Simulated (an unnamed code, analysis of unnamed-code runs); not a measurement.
# monolayer As2O3 with As_O (site 2), part 3 of 3

We look for the structure, spin, formation energy and gap states of neutral As_O (site 2) in monolayer As2O3. Model: a cell of 60 host atoms with 1 O taken out and 1 As put in.

unnamed code; plane-wave PAW DFT, PBE; supercells relaxed in a periodic cell with vacuum, the primitive cell and the final single points with the Coulomb interaction cut along the normal.

So far, gap on the k-mesh (eV): step 4 (band edges against the vacuum level) 3.98.

### 6. Energies and states on the vacuum scale

Level of this step: plane-wave PAW DFT, PBE, Coulomb cut-off along the normal; single point of a defect in a monolayer on the structure relaxed with PBE (unnamed code).

Single points with the cut-off give energies without the images along the normal, and levels against the vacuum; the images in the plane remain.

The cell differs from the one that the last finished run ended in (c 16.000 → 31.000 Å).

File q0_M1.point.pbe/input.yaml:

```yaml
crystal:
  lattice:
    - [16.76885073, 0.0, 0.0]
    - [0.0, 14.11410826, 0.0]
    - [0.0, 0.0, 31.0]
  atoms:
    - { symbol: As, position: [0.00800953, 0.00491231, 0.46253648] }
    - { symbol: As, position: [0.45965882, 0.16702992, 0.53579075] }
[... 9 atom lines left out ...]
    - { symbol: As, position: [0.49147125, 0.50882137, 0.54063988] }
[... 1 atom line left out ...]
    - { symbol: As, position: [0.2918118, 0.47941201, 0.50009594] }
    - { symbol: O, position: [0.46223013, 0.55811029, 0.48768561] }
[... 2 atom lines left out ...]
    - { symbol: As, position: [0.35477263, 0.50487418, 0.57274426] }
    - { symbol: O, position: [0.2568088, 0.60085972, 0.49242185] }
    - { symbol: O, position: [0.19731104, 0.43554937, 0.52339101] }
[... 39 atom lines left out ...]
    - { symbol: O, position: [0.7027096, 0.77631846, 0.50589913] }
  periodic: [true, true, false]
basis:
  ecutwfc: 420
  xc_grid: 2
hamiltonian:
  xc: pbe
kpoints:
  mp_grid: { grid: [1, 1, 1] }
magnetization:
  spin_polarized: true
  initial_magnetization: 1
  spin_locking: { lock_magnetization: hard }
scf:
  occupations: { method: fixed }
  max_iter: 60
output:
  forces: true
  eigenvalues: true
  eigenstates: { localisation: true }
  populations: true
  band_densities: [{ bands: [v1, v1] }, { bands: [c1, c1] }]
  write_density: true
  write_potential: true
  volumetric_format: npy
checkpoint:
  write: "../q0_M1.point.pbe.run"
  compress: false
  write_wavefunctions: false
  write_every: 100000
```

On the command line:

```console
> dft run input.yaml --threads 8 --pin off --max-ram 13189MiB --backend cpu --events-out ev --progress --plain --runs-dir out
```

Numbers of over 12 decimals in the logs are rounded to 6 here.

The program printed:

```text
[...]
Crystal: 60 atoms, lattice volume = 7336.999 Å³
Basis set: ecut = 420 eV, 143481 PW (Γ), exchange–correlation on 240×192×432 points (8 copies of the dense FFT grid, shifted against one another)
Bands: 353, of which v1, the nominal top of the filled ones, is band 293 counted from 1 (292 counted from 0)
Symmetry: 1 space group operations
[...]
k-points: 1
[...]
Starting moments: Σ|m| = 1 μB on 60 of 60 sites
[...]
SCF iter   1: F=—  HF=-141299.872544 eV  |F-HF|=—  |Δ(HF+E_count)|=         —  Δρ=2.63e-2 (↑2.58e-2 ↓2.63e-2)  dr2=2.04e2  dr2_m=1.35e-1  M=1.000 μB ∫|m|=1.086 μB  β_m=0.30  ethr=3.10e-3  ⟨swp⟩=6.0  Hψ=2338  notcnv=0  defer=106
[...]
SCF iter  16: F=-141244.937645 eV  HF=-141244.937645 eV  |F-HF|=3.49e-10  |Δ(HF+E_count)|=   3.46e-9  Δρ=1.09e-7 (↑1.02e-7 ↓1.09e-7)  dr2=1.72e-9  dr2_m=3.90e-10  M=1.000 μB ∫|m|=1.129 μB  ethr=1.00e-12  ⟨swp⟩=9.0  Hψ=3530  notcnv=0
SCF 1 converged in 16 iterations: F = -141244.937645 eV  dr2 = 1.72e-9
[...]
SCF converged after 16 iterations
Stability checked in part: among states of this total moment the steps that led to this state did not find it unstable. No probe was made; neither looks for a lower state of another moment (fixed_total_moment; see scf.lower_state_search)
Magnetization: 1.0000 μB (293.0000 up, 292.0000 down)
Absolute magnetization: 1.1268 μB (∫|ρ↑−ρ↓|, with the PAW one-centre terms)
[...]
Per-site moments (μB) at R_I (Å): [(4.98346739926099e-7, 0.740305), (3.391853769161439e-5, 0.740764), (-0.000121091, 0.745111), [... 57 left out ...]
Free energy (F): -141244.937645 eV
[...]
Internal energy: -141244.937645 eV  (E = F + TS)
E sigma→0 (E₀):  -141244.937645 eV
Fermi energy:    -5.670164 (↑ -5.788249, ↓ -5.670164) eV
[...]
--- Forces (eV/Å), atoms counted from 1 ---
  atom   1  As    -0.00045900     0.00354642    -0.00095379
  atom   2  As     0.00973724     0.00669273     0.00013592
  atom   3  As     0.00148828    -0.00171007     0.00348996
  [... 5 atoms left out ...]
  atom   9  O      0.00203363     0.00830071     0.00741361
  [... 2 atoms left out ...]
  atom  12  As    -0.01461497     0.00684507    -0.00391443
  [... 1 atom left out ...]
  atom  14  As     0.00292834    -0.00592431    -0.01088985
  atom  15  O     -0.00015375    -0.00409386     0.00302121
  atom  16  O      0.00416053    -0.01205678     0.00296313
  [... 1 atom left out ...]
  atom  18  As     0.00037208    -0.00157337     0.00726871
  atom  19  O      0.00879742     0.00164525    -0.00157780
  atom  20  O      0.00198136     0.00649544     0.00290463
  [... 20 atoms left out ...]
  atom  41  As    -0.00195902     0.00386114     0.00319893
  [... 19 atoms left out ...]
  max |Σ_I F_I| component: 2.64e-5 eV/Å
--- Band table (eV) ---
[...]
° read free of the cell's end (the report's vacuum.weakly_bound_levels)
  °? not known for the slab's own: over its row's bound_up_to_ev there, or no deeper under its free states than its continued_xc_part_ev in size
--- Löwdin populations: 60 sites ---
  site symbol       q [e]    m [muB]
     0     As     13.8094     0.0000
     1     As     13.8081    -0.0001
     2     As     13.8111    -0.0008
  [... 5 atoms left out ...]
     8      O      6.6948     0.0012
  [... 2 atoms left out ...]
    11     As     14.1828    -0.0086
  [... 1 atom left out ...]
    13     As     14.1249    -0.0189
    14      O      6.6922     0.0127
    15      O      6.7108     0.0161
  [... 1 atom left out ...]
    17     As     15.0284     0.9523
    18      O      6.6787     0.0249
    19      O      6.6964     0.0049
  [... 20 atoms left out ...]
    40     As     13.8019     0.0031
  [... 19 atoms left out ...]
  spilling = 0.005899 (of n_electrons = 585.000000)
--- Band densities, each state counted as filled ---
  window                                       electrons  max residual (eV)  cut levels
  bands: [v1, v1]                    1.000000 + 1.000000             3.5e-4           0
  bands: [c1, c1]                    1.000000 + 1.000000             3.8e-4           0
```

The job ended after 5 min (8 threads of Arm Neoverse N1, shared host; peak memory 8.6 GiB; 38 min of CPU time).

With the cut-off the largest force on the relaxed structure is 0.017 eV/Å, so the structure stays at rest.

States next to the filling edge at the first k-point, on the run's own zero (eigenstates.tsv). The participation number counts the atoms that a state is spread over, of 60; bands count from 0.

```
spin  band  energy (eV)  occupation  participation  largest share on  share
down   286       -6.616        1.00           32.1              As53   0.07
down   287       -6.580        1.00           33.9               O28   0.05
down   288       -6.343        1.00           23.3               As4   0.09
down   289       -6.202        1.00           31.8              As53   0.05
down   290       -5.815        1.00            4.2              As18   0.35
down   291       -5.670        1.00            4.9              As18   0.31
down   292       -4.546        0.00            1.8              As18   0.73
down   293       -2.280        0.00           20.2              As12   0.14
down   294       -2.248        0.00           18.4              As18   0.14
down   295       -2.160        0.00           37.9              As12   0.06
down   296       -2.077        0.00           24.6              As42   0.08
  up   287       -6.581        1.00           34.0               O28   0.05
  up   288       -6.354        1.00           23.2               As4   0.09
  up   289       -6.204        1.00           31.1              As53   0.05
  up   290       -5.949        1.00            4.5              As18   0.36
  up   291       -5.814        1.00            2.0              As18   0.70
  up   292       -5.788        1.00            4.6              As18   0.38
  up   293       -2.312        0.00           14.3              As12   0.19
  up   294       -2.304        0.00           14.7              As18   0.17
  up   295       -2.177        0.00           35.2              As12   0.08
  up   296       -2.089        0.00           27.5              As21   0.09
  up   297       -2.055        0.00           37.7              As14   0.06
```

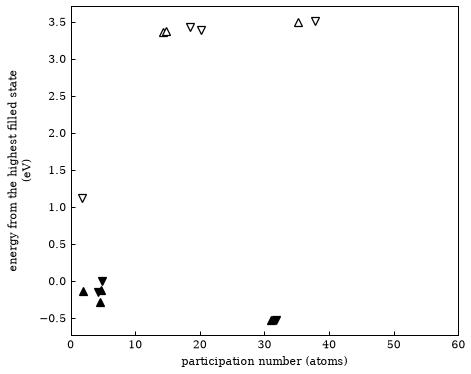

States next to the filling edge at the first k-point: energy against spread. Filled marks are occupied, open marks empty; triangles up and down are the spins.

Under PBE at the zone centre alone, the highest filled state is spin down, spread over 5 of 60 atoms, and the lowest empty one, 1.12 eV above it, is spin down, spread over 2 of 60 atoms.

Löwdin populations of the atoms near the centre, and their excess over far atoms of the same element, which can also hold differences between inequivalent host sites (the log counts sites from 0):

```
atom  distance from the centre (Å)  electrons  excess
As18                          1.26     15.028   1.221
As14                          1.46     14.125   0.317
As12                          2.37     14.183   0.375
 O15                          2.57      6.692  -0.008
 O19                          2.67      6.679  -0.022
 O20                          2.70      6.696  -0.004
 O16                          2.74      6.711   0.010
  O9                          3.48      6.695  -0.006
```

The largest moments in the atoms' spheres: As18 0.40, O19 0.02, O16 0.02, O15 0.01, As14 0.00, O20 0.00 μB.

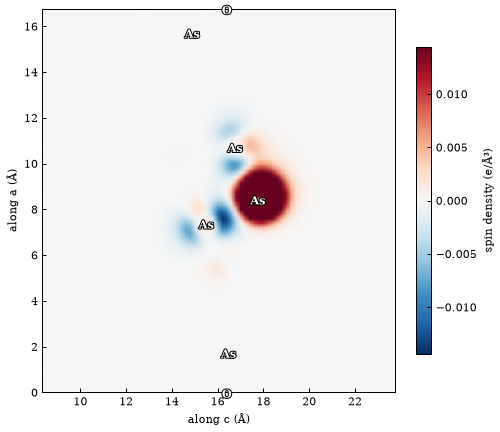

Spin density in the ca plane at fractional y = 0.480, through the centre, with atoms of As and O within 0.45 Å of it. The far vacuum is left out of the map.

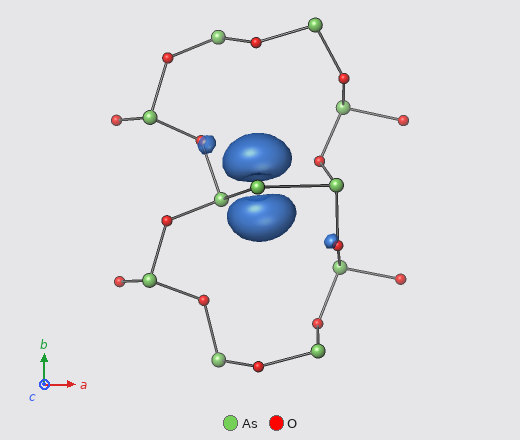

Surfaces of spin density = ±0.047 e/Å³, which hold about 50 % of the integral of its size. The two colours are the two signs. Atoms within 5.5 Å of the centre are drawn.

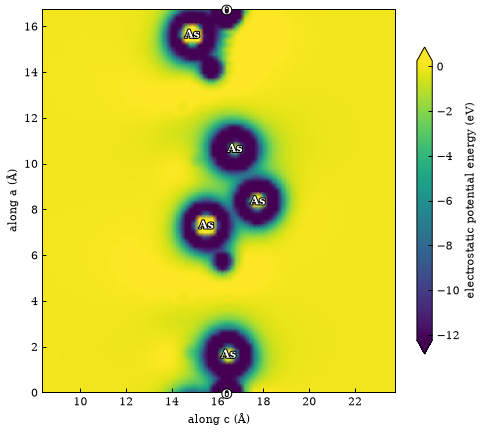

Electrostatic potential energy in the ca plane at fractional y = 0.480, through the centre, with atoms of As and O within 0.45 Å of it. With pseudopotentials it is smooth inside the atoms' cores, unlike the true potential. The far vacuum is left out of the map.

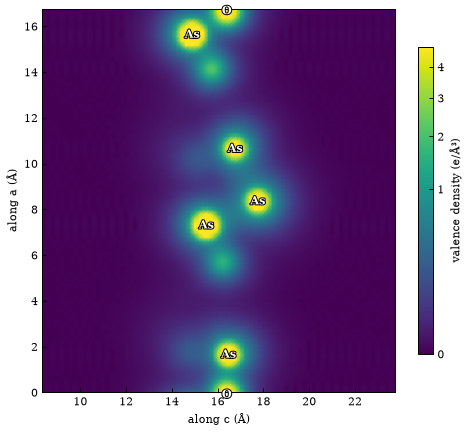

Valence density in the ca plane at fractional y = 0.480, through the centre, with atoms of As and O within 0.45 Å of it. It is the smooth field of the valence electrons, not physical close to the nuclei. The colour scale is stretched toward low values. The far vacuum is left out of the map.

Formation energy from total energies, with O (O2 molecule) and As (grey arsenic (A7)) as references:

```
total moment (μB)  formation energy (eV)
                1                   3.82
```

At the limits that the elements set: 1.83 eV (As-rich) and 6.80 eV (O-rich); other compounds of these elements are not counted.

Levels in the gap that spread over about a quarter of the atoms at most (wider ones, and those within about 0.1 eV of an edge, are left out):

```
spin  occupation  above the perfect sheet's valence top (eV)  atoms it spreads over
down        1.00                                        0.37                    4.2
down        1.00                                        0.52                    4.9
down        0.00                                        1.64                    1.8
  up        1.00                                        0.24                    4.5
  up        1.00                                        0.37                    2.0
  up        1.00                                        0.40                    4.6
  up        0.00                                        3.87                   14.3
```

### 7. Outcome

```json
{
  "valence top of the perfect sheet below vacuum": "6.19 eV",
  "gap of the perfect sheet (PBE)": "3.98 eV",
  "largest displacement, common shift taken out": "1.27 Å",
  "atoms nearest to the centre": "As 1.26, As 1.46, As 2.37, O 2.57, O 2.67, O 2.70, O 2.74 Å",
  "formation energy, elements as references (PBE)": "3.82 eV",
  "moment of the lowest state among those obtained": "1 μB",
  "levels over 0.1 eV inside the gap, on about a quarter of the atoms or fewer": "7"
}
```

Under PBE the neutral defect costs 3.82 eV against the perfect sheet and the elements' reference phases, with the moment held at 1 μB, the only one obtained. 7 localised Kohn–Sham levels lie inside the gap, counting those on about a quarter of the atoms or fewer and clear of the band edges; the highest filled one is 0.52 eV above the valence top; the lowest empty one is 2.34 eV below the conduction bottom. What this leaves open: the images lie 14.1 Å apart in the plane; semilocal functionals make the gap too small and spread bound carriers; Kohn–Sham levels are not transition levels, and excitons, strong in sheets, are left out; the binding of the gas molecule that sets a chemical potential is uncorrected; a free-standing sheet, no substrate.

[Logs are printed without paths, hosts, clocks, repeated set-up lines and the standing remarks that a program may print on its own settings, such as how far it seeks lower states.]

[Hosts, paths, dates, database ids (printed as entryN), source tags and the programs' standing remarks are cut or masked in the printed files.]

[Maps of the electrostatic potential energy from the unnamed code leave out the sawtooth potential of an applied field or a dipole correction, so their vacuum need not be flat.]
